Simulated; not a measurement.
# Collinear magnetic orders of V3Sb2

Wanted: the moments of V3Sb2 and the energy of each order that was tried.

Method: PBEsol; plane-wave spin-polarised DFT, collinear, default PAW files, self-consistent single point.

## Step 1: Starting point

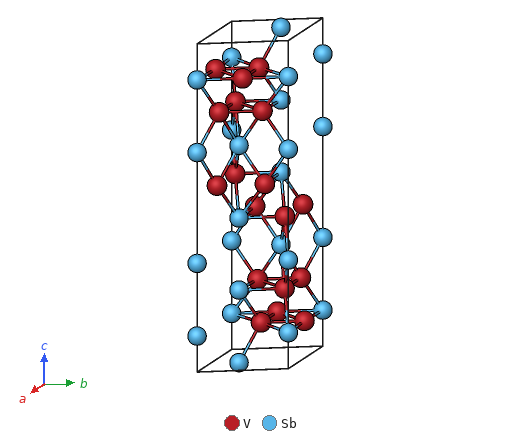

Start, viewed slightly off an axis; vanadium red, antimony blue. This picture shows the conventional cell, with its axes. Bonds to atoms that aren't drawn are left out. Some periodic images of atoms are drawn too.

## Step 2: Run 1 (ferro ++++++)

A self-consistent run from these starting moments shows which magnetic state they lead to.

All moments start parallel, the simplest order.

The input, input.yaml:

```yaml
crystal:
  lattice:
    - [2.7525426209, 1.5891812232, 6.7757537157]
    - [-2.7525426209, 1.5891812232, 6.7757537157]
    - [0.0, -3.1783624463, 6.7757537157]
  atoms:
    - { symbol: V, position: [0.60283661, 0.127483, 0.60283661], spin: 1.5 }
    - { symbol: V, position: [0.60283661, 0.60283661, 0.127483], spin: 1.5 }
    - { symbol: V, position: [0.127483, 0.60283661, 0.60283661], spin: 1.5 }
    - { symbol: V, position: [0.872517, 0.39716339, 0.39716339], spin: 1.5 }
    - { symbol: V, position: [0.39716339, 0.872517, 0.39716339], spin: 1.5 }
    - { symbol: V, position: [0.39716339, 0.39716339, 0.872517], spin: 1.5 }
    - { symbol: Sb, position: [0.10974556, 0.10974556, 0.10974556] }
    - { symbol: Sb, position: [0.89025444, 0.89025444, 0.89025444] }
    - { symbol: Sb, position: [0.33111607, 0.33111607, 0.33111607] }
    - { symbol: Sb, position: [0.66888393, 0.66888393, 0.66888393] }
magnetization:
  spin_polarized: true
kpoints:
  mp_grid: { grid: [8, 8, 8] }
hamiltonian:
  xc: pbesol
scf:
  occupations: { method: fermi_dirac, width: 0.1 }
  lower_state_search: "off"
checkpoint:
  write: ground.run
  compress: false
  write_wavefunctions: false
  write_every: 100000
```

On the command line:

```sh
$ dft run input.yaml --threads 4 --pin off --max-ram 16384MiB --backend cpu --events-out ev --progress --plain --runs-dir out
```

Numbers of over 12 decimals in the logs are rounded to 6 here.

The log of the run:

```text
Engine: dft, aarch64-unknown-linux-gnu
Pseudopotentials: kind: paw
Pseudopotential: V, paw, valence charge 13, recommended cutoff 420 eV (normal), V.paw
Pseudopotential: Sb, paw, valence charge 15, recommended cutoff 420 eV (normal), Sb.paw
Functional definition: PBEsol
  exchange = pbesol_x
  correlation = pbesol_c
Crystal: 10 atoms, lattice volume = 177.835 Å³
Basis set: ecut = 420 eV, 3485 PW (Γ)
Bands: 89, of which v1, the nominal top of the filled ones, is band 69 counted from 1 (68 counted from 0)
Symmetry: 12 space group operations
Space group: R-3m (ITA 166), of the structure as read, at distance tolerance 5.6e-5 Å
Magnetic group: BNS 166.97 (UNI 1327), of the structure as read, at distance tolerance 5.6e-5 Å
k-points: 65 of 512
Non-local potential: V, projectors of the file, l = 0: 3, l = 1: 2, l = 2: 3, l = 3: 1
Non-local potential: Sb, projectors of the file, l = 0: 2, l = 1: 2, l = 2: 2, l = 3: 2
PAW form: soft (Blöchl's): semilocal exchange-correlation on the pseudo side does not see the compensation charge
PAW frozen core: V, regenerated for the run's functional, and the local potential with it (the file was generated under x = pbe(κ = 0.804, μ = 0.219515), c = pbe(β = 0.066725))
PAW frozen core: Sb, regenerated for the run's functional, and the local potential with it (the file was generated under x = pbe(κ = 0.804, μ = 0.219515), c = pbe(β = 0.066725))
PAW one-centre angular grid: V, 590 points (default); XC on 64 Gauss nodes
PAW one-centre angular grid: Sb, 590 points (default); XC on 64 Gauss nodes
Initial density: superposition of atomic densities (chi_scale 0.1, normalization cell)
Starting moments: Σ|m| = 9 μB on 6 of 10 sites
Initial wavefunctions: pseudopotential atomic-orbital guess
Functional: x = pbesol(κ = 0.804, μ = 0.123457), c = pbesol(β = 0.046)
SCF iter   1: F=—  HF=-42949.394376 eV  |F-HF|=—  |Δ(HF+E_count)|=         —  Δρ=6.02e-2 (↑5.57e-2 ↓6.02e-2)  dr2=2.39e1  dr2_m=4.33e0  M=3.522 μB ∫|m|=4.123 μB  β_m=0.30  ethr=3.10e-3  ⟨swp⟩=6.1  Hψ=40680  notcnv=0
preconditioner: auto → Kerker (q_TF=auto, 2.615 Å⁻¹)  [metal: Δε(μ)=0.002 eV  Ē_g=5.382 eV  σ=0.100 eV  W_gap=0.00  n_scr=52 (ndim 8)  ℏωp=19.7 eV  f_vac=0.000  D(μ)=9.05/eV (n_scr^D=90)]
spin=Collinear: Kerker preconditioning applied to the charge; magnetization (m = ρ↑ − ρ↓) channel mixes plain (no charge-response kernel on spin).
SCF iter   2: F=—  HF=-42948.186346 eV  |F-HF|=—  |Δ(HF+E_count)|=    1.21e0  Δρ=4.79e-2 (↑4.79e-2 ↓4.66e-2)  dr2=1.50e1  dr2_m=2.90e0  M=2.862 μB ∫|m|=3.435 μB  β_m=0.30  ethr=3.10e-3  ⟨swp⟩=2.0  Hψ=15199  notcnv=0  defer=105
SCF iter   3: F=—  HF=-42945.559201 eV  |F-HF|=—  |Δ(HF+E_count)|=    2.63e0  Δρ=3.54e-2 (↑3.54e-2 ↓3.02e-2)  dr2=7.05e-1  dr2_m=1.70e0  M=2.584 μB ∫|m|=3.119 μB  β_m=0.30  ethr=3.10e-3  ⟨swp⟩=4.4  Hψ=25906  notcnv=0  defer=101
SCF iter   4: F=—  HF=-42945.631363 eV  |F-HF|=—  |Δ(HF+E_count)|=   7.22e-2  Δρ=2.68e-2 (↑2.68e-2 ↓2.55e-2)  dr2=3.05e-1  dr2_m=1.09e0  M=2.260 μB ∫|m|=2.740 μB  β_m=0.30  ethr=5.11e-4  ⟨swp⟩=2.4  Hψ=16630  notcnv=0  defer=65
SCF iter   5: F=—  HF=-42945.708291 eV  |F-HF|=—  |Δ(HF+E_count)|=   7.69e-2  Δρ=2.18e-2 (↑2.01e-2 ↓2.18e-2)  dr2=7.29e-2  dr2_m=7.06e-1  M=1.993 μB ∫|m|=2.415 μB  β_m=0.30  ethr=2.21e-4  ⟨swp⟩=2.3  Hψ=19928  notcnv=0  defer=65
SCF iter   6: F=—  HF=-42945.779109 eV  |F-HF|=—  |Δ(HF+E_count)|=   7.08e-2  Δρ=1.74e-2 (↑1.74e-2 ↓1.69e-2)  dr2=1.20e-2  dr2_m=4.75e-1  M=1.752 μB ∫|m|=2.120 μB  β_m=0.30  ethr=5.28e-5  ⟨swp⟩=2.2  Hψ=16298  notcnv=0  defer=65
SCF iter   7: F=—  HF=-42945.833194 eV  |F-HF|=—  |Δ(HF+E_count)|=   5.41e-2  Δρ=1.40e-2 (↑1.39e-2 ↓1.40e-2)  dr2=5.07e-3  dr2_m=3.17e-1  M=1.560 μB ∫|m|=1.880 μB  β_m=0.30  ethr=8.73e-6  ⟨swp⟩=2.0  Hψ=17517  notcnv=0  defer=65
SCF iter   8: F=—  HF=-42945.874899 eV  |F-HF|=—  |Δ(HF+E_count)|=   4.17e-2  Δρ=1.16e-2 (↑1.13e-2 ↓1.16e-2)  dr2=2.49e-3  dr2_m=2.14e-1  M=1.395 μB ∫|m|=1.674 μB  β_m=0.30  ethr=3.67e-6  ⟨swp⟩=2.0  Hψ=19027  notcnv=0  defer=65
Mixer restart at iter 8: flushing history
spin-set hold released at iteration 8 (site moments contracting): the magnetisation degrees of freedom join the quasi-Newton model from the next iteration; the mixer history was flushed
SCF iter   9: F=—  HF=-42945.903007 eV  |F-HF|=—  |Δ(HF+E_count)|=   2.81e-2  Δρ=9.62e-3 (↑9.44e-3 ↓9.62e-3)  dr2=1.56e-3  dr2_m=1.48e-1  M=1.248 μB ∫|m|=1.490 μB  β_m=0.45  ethr=1.81e-6  ⟨swp⟩=2.0  Hψ=14378  notcnv=0  defer=64
SCF iter  10: F=—  HF=-42945.965143 eV  |F-HF|=—  |Δ(HF+E_count)|=   6.21e-2  Δρ=3.69e-3 (↑3.60e-3 ↓3.69e-3)  dr2=2.99e-4  dr2_m=2.16e-2  M=0.681 μB ∫|m|=0.796 μB  β_m=0.82  ethr=1.13e-6  ⟨swp⟩=3.0  Hψ=23142  notcnv=0  defer=63
SCF iter  11: F=—  HF=-42945.982281 eV  |F-HF|=—  |Δ(HF+E_count)|=   1.71e-2  Δρ=8.83e-4 (↑8.83e-4 ↓7.14e-4)  dr2=1.71e-4  dr2_m=1.01e-3  M=0.228 μB ∫|m|=0.258 μB  β_m=0.91  ethr=2.16e-7  ⟨swp⟩=3.0  Hψ=25896  notcnv=0  defer=36
SCF iter  12: F=—  HF=-42945.984756 eV  |F-HF|=—  |Δ(HF+E_count)|=   2.47e-3  Δρ=3.86e-4 (↑3.69e-4 ↓3.86e-4)  dr2=9.95e-4  dr2_m=2.84e-5  M=0.030 μB ∫|m|=0.032 μB  β_m=0.74  ethr=1.24e-7  ⟨swp⟩=2.5  Hψ=23839  notcnv=0  defer=12
SCF iter  13: F=—  HF=-42945.984612 eV  |F-HF|=—  |Δ(HF+E_count)|=   1.44e-4  Δρ=1.11e-4 (↑9.18e-5 ↓1.11e-4)  dr2=3.51e-6  dr2_m=1.58e-5  M=-0.005 μB ∫|m|=0.011 μB  β_m=0.87  ethr=1.24e-7  ⟨swp⟩=2.0  Hψ=21095  notcnv=0  defer=12
SCF iter  14: F=—  HF=-42945.984811 eV  |F-HF|=—  |Δ(HF+E_count)|=   2.00e-4  Δρ=2.35e-5 (↑2.15e-5 ↓2.35e-5)  dr2=1.07e-6  dr2_m=6.41e-7  M=0.001 μB ∫|m|=0.002 μB  β_m=0.94  ethr=2.54e-9  ⟨swp⟩=2.0  Hψ=21046  notcnv=0  defer=12
SCF iter  15: F=—  HF=-42945.984813 eV  |F-HF|=—  |Δ(HF+E_count)|=   1.27e-6  Δρ=6.17e-6 (↑5.00e-6 ↓6.17e-6)  dr2=1.19e-7  dr2_m=2.24e-8  M=-0.000 μB ∫|m|=0.001 μB  β_m=0.97  ethr=7.76e-10  ⟨swp⟩=2.0  Hψ=20322  notcnv=0  defer=12
iter 16 did not close the SCF: its close was put off for a magnetic moment that had not settled (scf_convergence_deferred on its scf_iter line)
SCF iter  16: F=-42945.984813 eV  HF=-42945.984813 eV  |F-HF|=5.84e-9  |Δ(HF+E_count)|=   3.07e-8  Δρ=1.81e-6 (↑1.27e-6 ↓1.81e-6)  dr2=1.20e-8  dr2_m=1.67e-9  M=-0.000 μB ∫|m|=0.000 μB  β_m=0.96  ethr=7.25e-11  ⟨swp⟩=2.0  Hψ=21133  notcnv=0
SCF iter  17: F=-42945.984813 eV  HF=-42945.984813 eV  |F-HF|=3.35e-10  |Δ(HF+E_count)|=   2.91e-9  Δρ=5.13e-7 (↑3.60e-7 ↓5.13e-7)  dr2=1.75e-9  dr2_m=5.03e-11  M=0.000 μB ∫|m|=0.000 μB  ethr=8.72e-12  ⟨swp⟩=1.0  Hψ=31763  notcnv=0
WARN: the starting moments were not kept: the SCF closed with an absolute magnetisation of 2.6e-5 μB, where they sum to 9 μB in size (6 sites). That is at most 0.1 of that sum. Measured as dr2_m measures the in/out step, that magnetisation stands 5.7e-11 eV from none, at or under the dr2_threshold of 1.0e-7 eV: it is no larger than a step whose dr2_m would equal this threshold. The system may hold no moment; this SCF [...]
SCF 1 converged in 17 iterations: F = -42945.984813 eV  dr2 = 1.75e-9
  greatest PAW one-centre occupation: 1.000 electrons in one spin orbital (limit 2), on the V atom at site 5 (counted from 0), in its partial waves of l = 0
SCF converged after 17 iterations
Magnetization: 0.0000 μB (69.0000 up, 69.0000 down)
Absolute magnetization: 0.0000 μB (∫|ρ↑−ρ↓|, with the PAW one-centre terms)
Spin contamination: 0.0000 ħ² per cell (⟨S²⟩ above its minimum at these occupations)
Per-site moments (μB) at R_I (Å): [(3.0118620879531722e-6, 1.079456), (3.011862088015854e-6, 1.079456), (3.0118620880766413e-6, 1.079456), (3.01186208810117e-6, 1.079456), (3.011862087904227e-6, 1.079456), (3.0118620880939517e-6, 1.079456), (-5.668758282816991e-7, 1.135936), (-5.668758283570445e-7, 1.135936), (-3.6394933982703716e-7, 1.135983), (-3.6394933985487246e-7, 1.135983)]
Free energy (F): -42945.984813 eV
Harris-Foulkes:  -42945.984813 eV  (|F-HF|=3.35e-10)
Internal energy: -42945.704138 eV  (E = F + TS)
E sigma→0 (E₀):  -42945.844475 eV
Entropy (-TS):   -0.280675 eV (-28.067 meV/atom)
Fermi energy:    14.768024 eV
--- Per-component energies (eV) ---
  E_band       = -1421.208821
  E_kinetic    = 2858.727567
  E_local      = -12426.418237  (includes V_loc(G=0)·N_el)
  E_nonlocal   = 1207.312728
  E_hartree    = 5752.755346
  E_xc         = -1330.388418
  E_vxc        = -1380.797139  (∫ρ·V_xc dr)
  E_paw        = -24531.817143  (= ΣΔE_a)
  E_vpaw       = -3185.544138  (= ΣTr[D̂ρ^β])
  E_aug_tail   = 0.001556  (compensation charges beyond the density's cutoff)
  E_ewald      = -14478.103040
  E_core_change = 2.225503  (= ΣΔE_core)
  E_smearing   = -0.280675  (= −TS)
  E_closure    = -0.000000  (closes the sum)
  Σ components = -42945.984813   (vs F -42945.984813, Δ=0.00e0)
```

Elapsed: 64 s, on 4 threads of Arm Neoverse V1, shared host; peak memory 1.6 GiB; 4.2 min of CPU time.

The site moment vanishes on all atoms.

The run ends non-magnetic by the rule used here (no moment over 0.15 μB; the largest is 0.000).

## Step 3: Run 2 (antiferro ++−+−−)

Now an order with opposed moments, at the same cutoff and smearing.

input.yaml, the sections that differ from step 2:

```yaml
crystal:
  lattice:
    - [2.7525426209, 1.5891812232, 6.7757537157]
    - [-2.7525426209, 1.5891812232, 6.7757537157]
    - [0.0, -3.1783624463, 6.7757537157]
  atoms:
    - { symbol: V, position: [0.60283661, 0.127483, 0.60283661], spin: 1.5 }
    - { symbol: V, position: [0.60283661, 0.60283661, 0.127483], spin: 1.5 }
    - { symbol: V, position: [0.127483, 0.60283661, 0.60283661], spin: -1.5 }
    - { symbol: V, position: [0.872517, 0.39716339, 0.39716339], spin: 1.5 }
    - { symbol: V, position: [0.39716339, 0.872517, 0.39716339], spin: -1.5 }
    - { symbol: V, position: [0.39716339, 0.39716339, 0.872517], spin: -1.5 }
    - { symbol: Sb, position: [0.10974556, 0.10974556, 0.10974556] }
    - { symbol: Sb, position: [0.89025444, 0.89025444, 0.89025444] }
    - { symbol: Sb, position: [0.33111607, 0.33111607, 0.33111607] }
    - { symbol: Sb, position: [0.66888393, 0.66888393, 0.66888393] }
# magnetization, kpoints, hamiltonian, scf, checkpoint: as in step 2
```

The log of the run:

```text
[...]
Crystal: 10 atoms, lattice volume = 177.835 Å³
Basis set: ecut = 420 eV, 3485 PW (Γ)
Bands: 89, of which v1, the nominal top of the filled ones, is band 69 counted from 1 (68 counted from 0)
Symmetry: 2 space group operations
[...]
k-points: 150 of 512 (time reversal used)
[...]
Starting moments: Σ|m| = 9 μB on 6 of 10 sites
Starting magnetic order: antiferromagnet; an inversion exchanges its spin sublattices: spin-degenerate at every k-point
[...]
SCF iter   1: F=—  HF=-42949.882232 eV  |F-HF|=—  |Δ(HF+E_count)|=         —  Δρ=4.91e-2 (↑4.91e-2 ↓4.91e-2)  dr2=2.44e1  dr2_m=2.74e0  M=-0.000 μB ∫|m|=5.260 μB  β_m=0.30  ethr=3.10e-3  ⟨swp⟩=6.1  Hψ=96030  notcnv=0  defer=47
[...]
SCF iter  28: F=-42945.984813 eV  HF=-42945.984813 eV  |F-HF|=1.32e-9  |Δ(HF+E_count)|=  6.04e-10  Δρ=5.32e-7 (↑3.04e-7 ↓5.32e-7)  dr2=1.46e-9  dr2_m=1.10e-10  M=-0.000 μB ∫|m|=0.000 μB  ethr=1.12e-12  ⟨swp⟩=1.0  Hψ=70090  notcnv=0
[...]
SCF 1 converged in 28 iterations: F = -42945.984813 eV  dr2 = 1.46e-9
[...]
SCF converged after 28 iterations
Magnetization: -0.0000 μB (69.0000 up, 69.0000 down)
Absolute magnetization: 0.0001 μB (∫|ρ↑−ρ↓|, with the PAW one-centre terms)
[...]
Per-site moments (μB) at R_I (Å): [(1.287207132826186e-5, 1.079456), (1.2872071328202222e-5, 1.079456), (-1.9282825012312843e-5, 1.079456), (-2.5715510932324552e-5, 1.079456), (8.67737741114657e-6, 1.079456), (8.677377411121234e-6, 1.079456), (-5.540915772000873e-8, 1.135936), (8.307736346403916e-8, 1.135936), (2.1228093491490864e-8, 1.135983), (3.109097070279436e-8, 1.135983)]
Free energy (F): -42945.984813 eV
[...]
Internal energy: -42945.704138 eV  (E = F + TS)
E sigma→0 (E₀):  -42945.844475 eV
Entropy (-TS):   -0.280675 eV (-28.067 meV/atom)
Fermi energy:    14.768024 eV
[...]
```

Elapsed: 7 min, on 4 threads; peak memory 3 GiB; 28 min of CPU time.

The site moment vanishes on all atoms.

The run ends non-magnetic by the rule used here (no moment over 0.15 μB; the largest is 0.000).

## Step 4: Run 3 (antiferro ++−−+−)

input.yaml, as its differences from that of step 3:

```diff
@@ -9,4 +9,4 @@
     - { symbol: V, position: [0.127483, 0.60283661, 0.60283661], spin: -1.5 }
-    - { symbol: V, position: [0.872517, 0.39716339, 0.39716339], spin: 1.5 }
-    - { symbol: V, position: [0.39716339, 0.872517, 0.39716339], spin: -1.5 }
+    - { symbol: V, position: [0.872517, 0.39716339, 0.39716339], spin: -1.5 }
+    - { symbol: V, position: [0.39716339, 0.872517, 0.39716339], spin: 1.5 }
     - { symbol: V, position: [0.39716339, 0.39716339, 0.872517], spin: -1.5 }
```

The log of the run:

```text
Engine: dft, aarch64-unknown-linux-gnu
Pseudopotentials: kind: paw
Pseudopotential: V, paw, valence charge 13, recommended cutoff 420 eV (normal), V.paw
Pseudopotential: Sb, paw, valence charge 15, recommended cutoff 420 eV (normal), Sb.paw
Functional definition: PBEsol
  exchange = pbesol_x
  correlation = pbesol_c
Crystal: 10 atoms, lattice volume = 177.835 Å³
Basis set: ecut = 420 eV, 3485 PW (Γ)
Bands: 89, of which v1, the nominal top of the filled ones, is band 69 counted from 1 (68 counted from 0)
Symmetry: 1 space group operations
[...]
SCF iter  32: F=—  HF=-42945.984813 eV  |F-HF|=—  |Δ(HF+E_count)|=   1.75e-8  Δρ=4.47e-6 (↑4.47e-6 ↓4.37e-6)  dr2=1.49e-7  dr2_m=7.90e-9  M=0.000 μB ∫|m|=0.001 μB  β_m=0.49  ethr=1.12e-10  ⟨swp⟩=1.6  Hψ=49157  notcnv=0  defer=20
SCF iter  33: F=—  HF=-42945.984813 eV  |F-HF|=—  |Δ(HF+E_count)|=   1.97e-8  Δρ=4.45e-6 (↑4.11e-6 ↓4.45e-6)  dr2=1.83e-7  dr2_m=4.61e-9  M=0.000 μB ∫|m|=0.001 μB  β_m=0.39  ethr=1.08e-10  ⟨swp⟩=2.0  Hψ=50527  notcnv=0  defer=20
Error: SIGTERM received: cancelled by the caller after 33 completed SCF iterations
```

The job ended after 12 min (4 threads; peak memory 4.8 GiB).

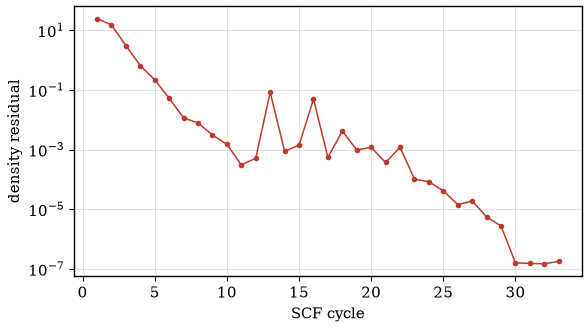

Residual by cycle in this run.

The run was cut off at its time limit.

After 33 cycles the residual stands at 1.8e-7.

The program's message: “Error: SIGTERM received: cancelled by the caller after 33 completed SCF iterations”

(Part 1 of 2 ends here.)

[Logs and program files are shortened in this print: banners, set-up blocks, solver, clock and traceback lines can be left out without a mark of their own.]

[Logs are printed without paths, hosts, clocks, repeated set-up lines and the standing remarks that a program may print on its own settings, such as how far it seeks lower states.]

[Hosts, paths, dates, database ids (printed as entryN), source tags and the programs' standing remarks are cut or masked in the printed files.]

[Where a cell is said to come from a database of computed structures, the database is the Materials Project.]
